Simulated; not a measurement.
# CoO: which magnetic order is lowest

Does CoO prefer parallel or opposed moments?

Method: r²SCAN with U = 2.27 eV on Co d; plane-wave spin-polarised DFT, collinear, default PAW files, self-consistent single point.

## Step 1: Set-up

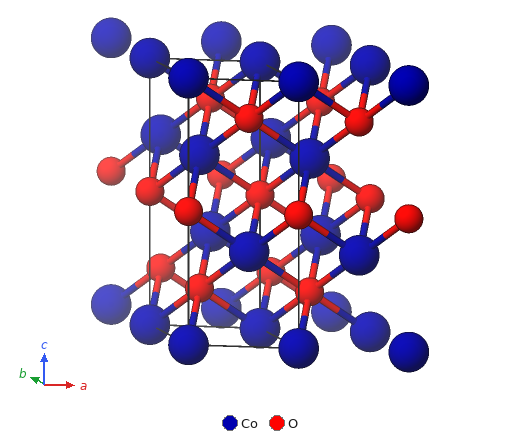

Start, viewed slightly off an axis; cobalt blue, oxygen red. 2×2×1 cells are drawn. This picture shows the conventional cell, with its axes. Bonds to atoms that aren't drawn are left out. Some periodic images of atoms are drawn too.

## Step 2: Order 1, typed as ferro +

The first start has every moment pointing the same way.

File input.yaml:

```yaml
crystal:
  lattice:
    - [1.5054695445, 0.8691832468, 2.4399269062]
    - [-1.5054695445, 0.8691832468, 2.4399269062]
    - [0.0, -1.7383664936, 2.4399269062]
  atoms:
    - { symbol: Co, position: [0.0, 0.0, 0.0], spin: 3.0 }
    - { symbol: O, position: [0.5, 0.5, 0.5] }
magnetization:
  spin_polarized: true
kpoints:
  mp_grid: { grid: [12, 12, 12] }
hamiltonian:
  xc: r2scan
  hubbard: { sites: [{ species: Co, l: d, u_eff: 2.27 }] }
scf:
  occupations: { method: fermi_dirac, width: 0.1 }
checkpoint:
  write: ground.run
  compress: false
  write_wavefunctions: false
  write_every: 100000
```

Started as:

```sh
dft run input.yaml --threads 2 --pin off --max-ram 5120MiB --backend cpu --events-out ev --progress --plain --runs-dir out
```

Numbers of over 12 decimals in the logs are rounded to 6 here.

Log:

```text
Co: projections on atomic orbitals take those of the free atom [Ne] 3s2 3p6 3d7 4s2, of charge +0.00 (hamiltonian.pseudopotentials.projection_atoms); the dataset's partial waves leave at most 1.4e-6 of an orbital's norm unspanned inside its sphere
O: projections on atomic orbitals take those of the free atom [He] 2s2 2p4, of charge +0.00 (hamiltonian.pseudopotentials.projection_atoms); the dataset's partial waves leave at most 1.9e-8 of an orbital's norm unspanned inside its sphere
Engine: dft, aarch64-unknown-linux-gnu
Pseudopotentials: kind: paw
Pseudopotential: Co, paw, valence charge 17, recommended cutoff 500 eV (meta_gga), Co.paw
Pseudopotential: O, paw, valence charge 6, recommended cutoff 500 eV (meta_gga), O.paw
Functional definition: r2SCAN
  parameter k0 = 0.174
  parameter k1 = 0.065
  parameter a1 = 4.9479
  exchange = r2scan_x(k0 = k0, k1 = k1, a1 = a1)
  correlation = r2scan_c
Crystal: 2 atoms, lattice volume = 19.156 Å³
Basis set: ecut = 500 eV, 531 PW (Γ), exchange–correlation on 96×96×96 points (64 copies of the dense FFT grid, shifted against one another)
Bands: 17, of which v1, the nominal top of the filled ones, is band 12 counted from 1 (11 counted from 0)
Symmetry: 12 space group operations
Space group: R-3m (ITA 166), of the structure as read, at distance tolerance 2.7e-5 Å
Magnetic group: BNS 166.97 (UNI 1327), of the structure as read, at distance tolerance 2.7e-5 Å
k-points: 189 of 1728
Non-local potential: Co, projectors of the file, l = 0: 3, l = 1: 2, l = 2: 3, l = 3: 1
Non-local potential: O, projectors of the file, l = 0: 2, l = 1: 2, l = 2: 1
PAW form: soft (Blöchl's): semilocal exchange-correlation on the pseudo side does not see the compensation charge
PAW frozen core: Co, regenerated for the run's functional (the file was generated under x = pbe(κ = 0.804, μ = 0.219515), c = pbe(β = 0.066725))
PAW frozen core: O, regenerated for the run's functional (the file was generated under x = pbe(κ = 0.804, μ = 0.219515), c = pbe(β = 0.066725))
PAW one-centre angular grid: Co, 590 points (default); XC on 160 Gauss nodes
PAW one-centre angular grid: O, 302 points (default); XC on 160 Gauss nodes
Initial density: superposition of atomic densities (chi_scale 0.1, normalization cell, long waves kept (reshape's long-wave potential 0.00 eV rms))
Starting moments: Σ|m| = 3 μB on 1 of 2 sites
Initial wavefunctions: pseudopotential atomic-orbital guess
Functional: x = r2scan, c = r2scan; τ floored in thin density (d = 2e-4 eV/Å³)
SCF iter   1: F=—  HF=-5698.595682 eV  |F-HF|=—  |Δ(HF+E_count)|=         —  Δρ=2.63e-1 (↑8.56e-2 ↓2.63e-1)  dr2=1.73e1  dr2_τ=2.38e-1  dr2_m=1.63e0  M=2.103 μB ∫|m|=2.103 μB  β_m=0.30  ethr=3.10e-3  ⟨swp⟩=5.1  Hψ=27542  notcnv=0
preconditioner: auto → none  [metal: Δε(μ)=0.008 eV  Ē_g=15.390 eV  σ=0.100 eV  W_gap=0.02  n_scr=8 (ndim 8)  ℏωp=32.9 eV  f_vac=0.000  D(μ)=3.14/eV (n_scr^D=58)  sad-step TF]
SCF iter   2: F=—  HF=-5697.439201 eV  |F-HF|=—  |Δ(HF+E_count)|=    1.16e0  Δρ=7.40e-2 (↑5.20e-2 ↓7.40e-2)  dr2=5.17e-1  dr2_τ=1.05e-1  dr2_m=4.47e-1  M=3.000 μB ∫|m|=3.000 μB  β_m=1.00  ethr=3.10e-3  ⟨swp⟩=3.0  Hψ=17593  notcnv=0  defer=3  κ⁻¹=1.0e0(r=1)
SCF iter   3: F=—  HF=-5697.742727 eV  |F-HF|=—  |Δ(HF+E_count)|=   3.04e-1  Δρ=2.67e-2 (↑2.67e-2 ↓2.57e-2)  dr2=1.65e-1  dr2_τ=8.46e-3  dr2_m=6.73e-3  M=3.000 μB ∫|m|=3.016 μB  β_m=1.00  ethr=2.25e-3  ⟨swp⟩=2.5  Hψ=15133  notcnv=0  κ⁻¹=4.0e-3(r=2)
SCF iter   4: F=—  HF=-5698.064975 eV  |F-HF|=—  |Δ(HF+E_count)|=   3.22e-1  Δρ=1.06e-2 (↑9.96e-3 ↓1.06e-2)  dr2=1.54e-2  dr2_τ=1.70e-3  dr2_m=5.95e-4  M=2.998 μB ∫|m|=3.019 μB  β_m=1.20  ethr=7.19e-4  ⟨swp⟩=2.3  Hψ=11769  notcnv=0
Mixer restart at iter 4: flushing history
spin-set hold released at iteration 4 (site moments contracting): the magnetisation degrees of freedom join the quasi-Newton model from the next iteration; the mixer history was flushed
SCF iter   5: F=—  HF=-5698.214841 eV  |F-HF|=—  |Δ(HF+E_count)|=   1.50e-1  Δρ=8.91e-3 (↑7.12e-3 ↓8.91e-3)  dr2=1.15e-2  dr2_τ=5.27e-4  dr2_m=5.04e-4  M=2.999 μB ∫|m|=3.025 μB  β_m=1.20  ethr=6.70e-5  ⟨swp⟩=2.2  Hψ=12706  notcnv=0  κ⁻¹=1.0e0(r=1)
SCF iter   6: F=—  HF=-5698.331827 eV  |F-HF|=—  |Δ(HF+E_count)|=   1.17e-1  Δρ=6.64e-3 (↑4.67e-3 ↓6.64e-3)  dr2=4.04e-3  dr2_τ=3.02e-4  dr2_m=8.44e-4  M=2.997 μB ∫|m|=3.024 μB  β_m=1.20  ethr=5.00e-5  ⟨swp⟩=2.0  Hψ=11660  notcnv=0  κ⁻¹=7.5e-1(r=2)
SCF iter   7: F=—  HF=-5698.394070 eV  |F-HF|=—  |Δ(HF+E_count)|=   6.22e-2  Δρ=1.07e-2 (↑3.86e-3 ↓1.07e-2)  dr2=7.73e-3  dr2_τ=1.99e-4  dr2_m=2.15e-3  M=2.996 μB ∫|m|=3.025 μB  β_m=1.20  ethr=1.76e-5  ⟨swp⟩=2.0  Hψ=12910  notcnv=0  defer=49  κ⁻¹=4.9e-2(r=3)
SCF iter   8: F=—  HF=-5698.384221 eV  |F-HF|=—  |Δ(HF+E_count)|=   9.85e-3  Δρ=1.98e-3 (↑1.98e-3 ↓1.85e-3)  dr2=6.75e-4  dr2_τ=3.71e-5  dr2_m=2.61e-5  M=2.995 μB ∫|m|=3.024 μB  β_m=1.20  ethr=1.76e-5  ⟨swp⟩=2.1  Hψ=11957  notcnv=0  defer=133  κ⁻¹=1.4e-2(r=4)
SCF iter   9: F=—  HF=-5698.385177 eV  |F-HF|=—  |Δ(HF+E_count)|=   9.56e-4  Δρ=1.60e-3 (↑7.25e-4 ↓1.60e-3)  dr2=4.32e-4  dr2_τ=7.20e-6  dr2_m=9.57e-5  M=2.996 μB ∫|m|=3.025 μB  β_m=1.20  ethr=2.93e-6  ⟨swp⟩=2.0  Hψ=10951  notcnv=0  defer=142  κ⁻¹=4.3e-3(r=5)
[...]
SCF 1 converged in 15 iterations: F = -5698.385033 eV  dr2 = 2.66e-9
  greatest PAW one-centre occupation: 1.008 electrons in one spin orbital (limit 2), on the Co atom at site 0 (counted from 0), in its partial waves of l = 1
Following the negative reading down, search 1: the free energy F (with its fill's electron-count term) along its direction. At the converged state itself: F - F(close) = -2.055e-10 eV
  point 1 (+, 4.0e-4 eV away): F - F(close) = -1.286e-3 eV
  point 2 (+, 1.6e-3 eV away): F - F(close) = -5.346e-3 eV
  point 3 (+, 6.4e-3 eV away): F - F(close) = -2.267e-2 eV
  point 4 (+, 2.6e-2 eV away): F - F(close) = -9.544e-2 eV
  point 5 (+, 1.0e-1 eV away): F - F(close) = -3.252e-1 eV
  point 6 (+, 4.1e-1 eV away): F - F(close) = -6.261e-1 eV
  point 7 (+, 1.6e0 eV away): F - F(close) = -7.676e-1 eV
  point 8 (+, 6.6e0 eV away): F - F(close) = -7.477e-1 eV
  point 9 (-, 1.0e-1 eV away): F - F(close) = -1.104e-1 eV
  point 10 (-, 4.1e-1 eV away): F - F(close) = -1.507e-1 eV
  point 11 (-, 1.6e0 eV away): F - F(close) = -1.473e-1 eV
Initial density: handed on by an earlier stage of this run
Starting moments: Σ|m| = 3 μB on 1 of 2 sites; this step starts from the density that it was given
Initial wavefunctions: those handed on with the density
[...]
preconditioner: auto → none  [insulator: Δε(μ)=1.395 eV  Ē_g=15.711 eV  σ=0.100 eV  W_gap=1.00  n_scr=8 (ndim 8)  ℏωp=32.9 eV  f_vac=0.000  D(μ)=0.00/eV (n_scr^D=0)  ε∞_Penn≈5.4]
[...]
SCF iter   6: F=—  HF=-5699.209140 eV  |F-HF|=—  |Δ(HF+E_count)|=   1.81e-4  Δρ=2.14e-4 (↑2.08e-4 ↓2.14e-4)  dr2=5.86e-6  dr2_τ=2.87e-7  dr2_m=4.39e-8  M=3.000 μB ∫|m|=3.016 μB  β_m=1.20  ethr=3.25e-7  ⟨swp⟩=2.1  Hψ=11339  notcnv=0  κ⁻¹=4.1e-4(r=5)
SCF iter   7: F=—  HF=-5699.209176 eV  |F-HF|=—  |Δ(HF+E_count)|=   3.58e-5  Δρ=1.39e-4 (↑1.22e-4 ↓1.39e-4)  dr2=2.35e-6  dr2_τ=9.19e-8  dr2_m=1.39e-7  M=3.000 μB ∫|m|=3.016 μB  β_m=1.20  ethr=2.55e-8  ⟨swp⟩=2.0  Hψ=9689  notcnv=0  κ⁻¹=5.8e-5(r=6)
SCF iter   8: F=—  HF=-5699.209199 eV  |F-HF|=—  |Δ(HF+E_count)|=   2.33e-5  Δρ=1.91e-5 (↑1.58e-5 ↓1.91e-5)  dr2=6.21e-8  dr2_τ=8.36e-9  dr2_m=2.73e-8  M=3.000 μB ∫|m|=3.016 μB  β_m=1.20  ethr=4.35e-10  ⟨swp⟩=3.3  Hψ=27127  notcnv=0  κ⁻¹=5.5e-6(r=7)
SCF iter   9: F=—  HF=-5699.209199 eV  |F-HF|=—  |Δ(HF+E_count)|=   4.01e-7  Δρ=6.14e-6 (↑6.14e-6 ↓5.91e-6)  dr2=1.39e-8  dr2_τ=7.69e-10  dr2_m=1.02e-9  M=3.000 μB ∫|m|=3.016 μB  β_m=1.20  ethr=2.70e-10  ⟨swp⟩=3.7  Hψ=19712  notcnv=0  κ⁻¹=5.2e-7(r=8)
SCF iter  10: F=-5699.209200 eV  HF=-5699.209200 eV  |F-HF|=6.85e-8  |Δ(HF+E_count)|=   8.54e-8  Δρ=3.46e-6 (↑3.46e-6 ↓3.46e-6)  dr2=5.30e-9  dr2_τ=2.18e-10  dr2_m=1.66e-10  M=3.000 μB ∫|m|=3.016 μB  ethr=6.05e-11  ⟨swp⟩=2.2  Hψ=12852  notcnv=0
SCF 2 converged in 10 iterations: F = -5699.209200 eV  dr2 = 5.30e-9
  greatest PAW one-centre occupation: 1.007 electrons in one spin orbital (limit 2), on the Co atom at site 0 (counted from 0), in its partial waves of l = 1
The result is that of the SCF that stage 1 started: 0.82 eV lower in free energy than the state whose close was followed first; 15 iterations were spent on what was left
Symmetry: 4 space group operations
k-points: 476 of 1728
Initial density: read from a saved state, or passed on in memory by an earlier SCF of this step, an earlier step, the calling program or the single point that the run made first
Initial wavefunctions: those read from a saved state, or passed on in memory by an earlier step or the calling program
iter 1 solved again at ethr=2.31e-11 eV; its pass at ethr=4.35e-6 eV (dr2=5.32e-9 eV) is discarded
SCF iter   1: F=-5699.209200 eV  HF=-5699.209200 eV  |F-HF|=6.86e-8  |Δ(HF+E_count)|=         —  Δρ=3.47e-6 (↑3.47e-6 ↓3.47e-6)  dr2=5.32e-9  dr2_τ=2.19e-10  dr2_m=1.70e-10  M=3.000 μB ∫|m|=3.016 μB  ethr=2.31e-11  ⟨swp⟩=1.0  Hψ=94698  notcnv=0
preconditioner: auto → none  [insulator: Δε(μ)=1.786 eV  Ē_g=15.766 eV  σ=0.100 eV  W_gap=1.00  n_scr=8 (ndim 8)  ℏωp=32.9 eV  f_vac=0.000  D(μ)=0.00/eV (n_scr^D=0)  ε∞_Penn≈5.3]
SCF iter   2: F=-5699.206213 eV  HF=-5699.206134 eV  |F-HF|=7.88e-5  |Δ(HF+E_count)|=   3.07e-3  Δρ=9.42e-4 (↑5.30e-4 ↓9.42e-4)  dr2=1.31e-4  dr2_τ=7.29e-6  dr2_m=1.28e-5  M=3.000 μB ∫|m|=3.016 μB  ethr=4.35e-6  ⟨swp⟩=4.1  Hψ=130343  notcnv=0
SCF iter   3: F=-5699.209195 eV  HF=-5699.209200 eV  |F-HF|=5.50e-6  |Δ(HF+E_count)|=   3.07e-3  Δρ=1.15e-4 (↑1.14e-4 ↓1.15e-4)  dr2=5.47e-6  dr2_τ=4.45e-8  dr2_m=9.45e-8  M=3.000 μB ∫|m|=3.016 μB  ethr=1.55e-6  ⟨swp⟩=4.0  Hψ=72775  notcnv=0
SCF iter   4: F=-5699.209200 eV  HF=-5699.209200 eV  |F-HF|=3.33e-9  |Δ(HF+E_count)|=   6.28e-7  Δρ=3.79e-6 (↑3.79e-6 ↓3.53e-6)  dr2=4.65e-9  dr2_τ=1.14e-10  dr2_m=2.32e-10  M=3.000 μB ∫|m|=3.016 μB  ethr=4.35e-10  ⟨swp⟩=2.8  Hψ=57041  notcnv=0
SCF 3 converged in 4 iterations: F = -5699.209200 eV  dr2 = 4.65e-9
an SCF along what the orbitals of the run's state read of its open shells (or to have them read: on a GPU, or by another smearing), with 8 of the crystal's symmetry operations given up (476 k-points in place of 189), reached no lower state that the run goes on to. This is no proof of a minimum
SCF converged after 10 iterations
Magnetization: 3.0000 μB (13.0000 up, 10.0000 down)
Absolute magnetization: 3.0132 μB (∫|ρ↑−ρ↓|, with the PAW one-centre terms)
Spin contamination: 0.0041 ħ² per cell (⟨S²⟩ above its minimum at these occupations)
Per-site moments (μB) at R_I (Å): [(2.636920, 0.876039), (0.220832, 0.876039)]
Free energy (F): -5699.209200 eV
Harris-Foulkes:  -5699.209200 eV  (|F-HF|=6.85e-8)
Internal energy: -5699.209196 eV  (E = F + TS)
E sigma→0 (E₀):  -5699.209198 eV
Entropy (-TS):   -0.000004 eV (-0.002 meV/atom)
Fermi energy:    14.349420 eV
--- Per-component energies (eV) ---
  E_band       = -337.888552
  E_kinetic    = 619.079206
  E_local      = -3425.553846  (includes V_loc(G=0)·N_el)
  E_nonlocal   = 517.767384
  E_hartree    = 1408.635666
  E_xc         = -227.342632
  E_vxc        = -329.222181  (∫ρ·V_xc dr)
  E_hubbard    = 0.323039  (on-site DFT+U / exact-exchange correction)
  E_vhub       = -7.589425  (the Hubbard potential's part of the band-sum identity)
  E_paw        = -1689.107666  (= ΣΔE_a)
  E_vpaw       = -550.216336  (= ΣTr[D̂ρ^β])
  E_aug_tail   = 0.001076  (compensation charges beyond the density's cutoff)
  E_vtau       = 20.577194  (kinetic-family band-sum trace: ∫τ·v_τ [+ j·A + Jᵃ·Aᵃ] dr)
  E_ewald      = -2902.684276
  E_core_change = -0.327147  (= ΣΔE_core)
  E_smearing   = -0.000004  (= −TS)
  E_closure    = 0.000000  (closes the sum)
  Σ components = -5699.209200   (vs F -5699.209200, Δ=0.00e0)
--- Band table (eV; the first three rows and the last of 378) ---
  k-point 0 ↑: bands = [... 8 lower, 9.5213, 9.5213, 10.8073, 10.8305, 10.8305, 15.2913, 31.2896, 32.4622, ... 1 higher]
  k-point 1 ↑: bands = [... 8 lower, 9.2926, 9.4840, 10.6135, 11.0836, 11.1466, 15.8104, 29.7993, 32.2592, ... 1 higher]
  k-point 2 ↑: bands = [... 8 lower, 8.7169, 9.5455, 10.4798, 11.6591, 11.7692, 16.9314, 27.7793, 31.3817, ... 1 higher]
  k-point 188 ↓: bands = [... 8 lower, 11.9844, 11.9844, 16.3949, 18.3867, 18.3867, 19.9008, 25.3673, 28.4951, ... 1 higher]
Occupation matrices written to <dir>
```

Elapsed: 2 min, on 2 threads of Arm Neoverse V1, shared host; peak memory 1.3 GiB.

The column dr2 measures how far the density is from self-consistency, as an energy; F and HF (Harris–Foulkes) agree once it is small.

Site moment by atom:

| atom | site moment (μB) |
| --- | --- |
| Co1 | 2.64 |
| O2 | 0.22 |

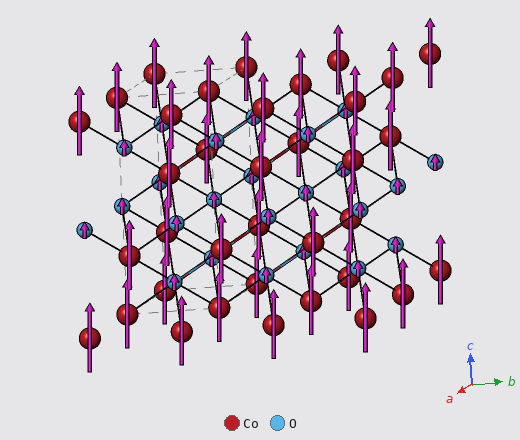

Site moment as arrows, the longest 2.64 μB. Up and down stand for the sign. Arrows give size and sign along the axis of quantisation, drawn up and down the page. Each arrow also spans its atom, so small moments look longer than they are. Bonds to atoms that aren't drawn are left out. 2×3×1 conventional cells are drawn. Some periodic images of atoms are drawn too.

The run ends ferromagnetic, with moments up to 2.64 μB.

## Step 3: Order 2, typed as antiferro q=(0,0,1/2) +−

Wavevectors q are in fractions of the reciprocal vectors of the first cell as typed.

Now an order with opposed moments, at the same cutoff and smearing.

To compare like with like, the orbital state of the lowest run so far is carried over.

The cell is doubled to 4 atoms to hold this order.

File input.yaml:

```yaml
crystal:
  lattice:
    - [1.5054695445, 0.8691832468, 2.4399269062]
    - [-1.5054695445, 0.8691832468, 2.4399269062]
    - [0.0, -3.4767329872, 4.8798538124]
  atoms:
    - { symbol: Co, position: [0.0, 0.0, 0.0], spin: 3.0 }
    - { symbol: Co, position: [0.0, 0.0, 0.5], spin: -3.0 }
    - { symbol: O, position: [0.5, 0.5, 0.25] }
    - { symbol: O, position: [0.5, 0.5, 0.75] }
magnetization:
  spin_polarized: true
kpoints:
  mp_grid: { grid: [12, 12, 6] }
hamiltonian:
  xc: r2scan
  hubbard:
    occupation_matrices:
      a0_more:
        matrix:
          - [0.998, 0.0, 0.0, 0.0, 0.0]
          - [0.0, 0.9968, 0.0, 0.0, -0.0008]
          - [0.0, 0.0, 0.9968, -0.0008, 0.0]
          - [0.0, 0.0, -0.0008, 0.9975, 0.0]
          - [0.0, -0.0008, 0.0, 0.0, 0.9975]
      a0_less:
        matrix:
          - [0.0494, 0.0, 0.0, 0.0, 0.0]
          - [0.0, 0.5991, 0.0, 0.0, -0.4337]
          - [0.0, 0.0, 0.5991, -0.4337, 0.0]
          - [0.0, 0.0, -0.4337, 0.5091, 0.0]
          - [0.0, -0.4337, 0.0, 0.0, 0.5091]
    sites:
      - { site: 0, l: d, u_eff: 2.27, starting_ns: [{ spin: up, occupation_matrix: a0_more }, { spin: down, occupation_matrix: a0_less }] }
      - { site: 1, l: d, u_eff: 2.27, starting_ns: [{ spin: up, occupation_matrix: a0_less }, { spin: down, occupation_matrix: a0_more }] }
scf:
  occupations: { method: fermi_dirac, width: 0.1 }
  lower_state_search: "off"
checkpoint:
  write: ground.run
  compress: false
  write_wavefunctions: false
  write_every: 100000
```

Log:

```text
[...]
Crystal: 4 atoms, lattice volume = 38.313 Å³
Basis set: ecut = 500 eV, 1007 PW (Γ), exchange–correlation on 96×96×180 points (64 copies of the dense FFT grid, shifted against one another)
Bands: 32, of which v1, the nominal top of the filled ones, is band 23 counted from 1 (22 counted from 0)
Symmetry: 4 space group operations
[...]
k-points: 242 of 864
[...]
Starting moments: Σ|m| = 6 μB on 2 of 4 sites
Starting magnetic order: antiferromagnet; a translation exchanges its spin sublattices: spin-degenerate at every k-point
[...]
the translation (0, 0, 0.5) carries every atom to within crystal.symmetry.tolerance of an atom of its element with the starting moment reversed, but both spin channels are solved: the dense FFT box has an odd point count along it
SCF iter   1: F=-11382.047577 eV  HF=-11398.127776 eV  |F-HF|=1.61e1  |Δ(HF+E_count)|=         —  Δρ=1.53e-1 (↑1.53e-1 ↓1.53e-1)  dr2=2.08e1  dr2_τ=3.50e-1  dr2_m=1.46e0  M=-0.000 μB ∫|m|=4.390 μB  β_m=0.30  ethr=3.10e-3  ⟨swp⟩=5.5  Hψ=56726  notcnv=0  defer=309
[...]
spin=Collinear: Kerker preconditioning applied to the charge; magnetization (m = ρ↑ − ρ↓) channel mixes plain (no charge-response kernel on spin).
SCF iter   2: F=-11398.095298 eV  HF=-11396.838923 eV  |F-HF|=1.26e0  |Δ(HF+E_count)|=    1.29e0  Δρ=5.90e-2 (↑5.90e-2 ↓5.90e-2)  dr2=1.08e0  dr2_τ=1.30e-1  dr2_m=5.74e-1  M=-0.000 μB ∫|m|=5.370 μB  β_m=1.00  ethr=3.10e-3  ⟨swp⟩=3.0  Hψ=39260  notcnv=0  defer=682  κ⁻¹=1.0e0(r=1)
[...]
SCF iter  20: F=-11398.545644 eV  HF=-11398.545644 eV  |F-HF|=8.45e-8  |Δ(HF+E_count)|=   5.59e-7  Δρ=8.95e-6 (↑8.91e-6 ↓8.95e-6)  dr2=1.11e-8  dr2_τ=1.33e-9  dr2_m=1.46e-8  M=-0.000 μB ∫|m|=5.584 μB  ethr=3.86e-11  ⟨swp⟩=3.0  Hψ=39778  notcnv=0
SCF 1 converged in 20 iterations: F = -11398.545644 eV  dr2 = 1.11e-8
[...]
this state was not tested for a lower state beside it, because the mixer in use, unlike msr1, does not test its closes by its own steps (another_mixer; see scf.mixing.algorithm and scf.lower_state_search)
SCF converged after 20 iterations
Magnetization: -0.0000 μB (23.0000 up, 23.0000 down)
Absolute magnetization: 5.5785 μB (∫|ρ↑−ρ↓|, with the PAW one-centre terms)
[...]
Per-site moments (μB) at R_I (Å): [(2.587304, 0.876039), (-2.587304, 0.876039), (3.218633942670542e-7, 0.876039), (3.218633944174616e-7, 0.876039)]
Free energy (F): -11398.545644 eV
[...]
Internal energy: -11398.545644 eV  (E = F + TS)
E sigma→0 (E₀):  -11398.545644 eV
Entropy (-TS):   -0.000000 eV (-0.000 meV/atom)
Fermi energy:    14.272127 eV
[...]
--- Specified on-site occupations, and those of the state reported ---
  electrons in the specified blocks: 14.5048 specified, 14.5523 found
  site 1 (l=d) ↑: largest change of an orbital's occupation 0.0221; electrons 2.2658 specified, 2.2952 found; spectral distance 0.0203
  site 0 (l=d) ↓: largest change of an orbital's occupation 0.0221; electrons 2.2658 specified, 2.2952 found; spectral distance 0.0203
[...]
Occupation matrices written to <dir>
```

It took 71 s on 2 threads; peak memory 0.93 GiB; 2.4 min of CPU time.

Site moment by atom:

| atom | site moment (μB) |
| --- | --- |
| Co1 | 2.59 |
| Co2 | -2.59 |
| O3 | 0.00 |
| O4 | 0.00 |

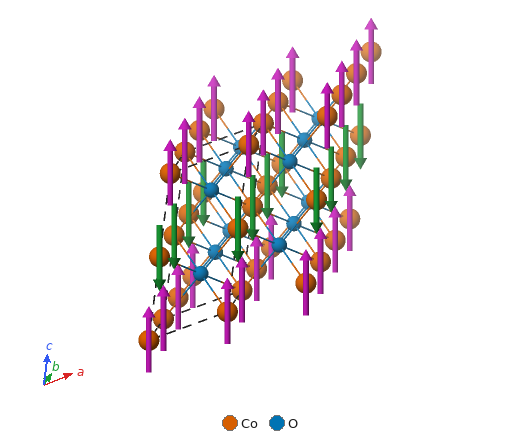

Site moment as arrows, the longest 2.59 μB. Up and down stand for the sign. Arrows give size and sign along the axis of quantisation, drawn up and down the page. The two directions have two colours. Bonds to atoms that aren't drawn are left out. 2×3×1 cells are drawn. Some periodic images of atoms are drawn too.

The run ends antiferromagnetic, with moments up to 2.59 μB, 31.8 meV an atom below the first run in free energy.

(Part 1 of 2 ends here.)

[Logs and program files are shortened in this print: banners, set-up blocks, solver, clock and traceback lines can be left out without a mark of their own.]

[Logs are printed without paths, hosts, clocks, repeated set-up lines and the standing remarks that a program may print on its own settings, such as how far it seeks lower states.]

[Hosts, paths, dates, database ids (printed as entryN), source tags and the programs' standing remarks are cut or masked in the printed files.]

[Where a cell is said to come from a database of computed structures, the database is the Materials Project.]
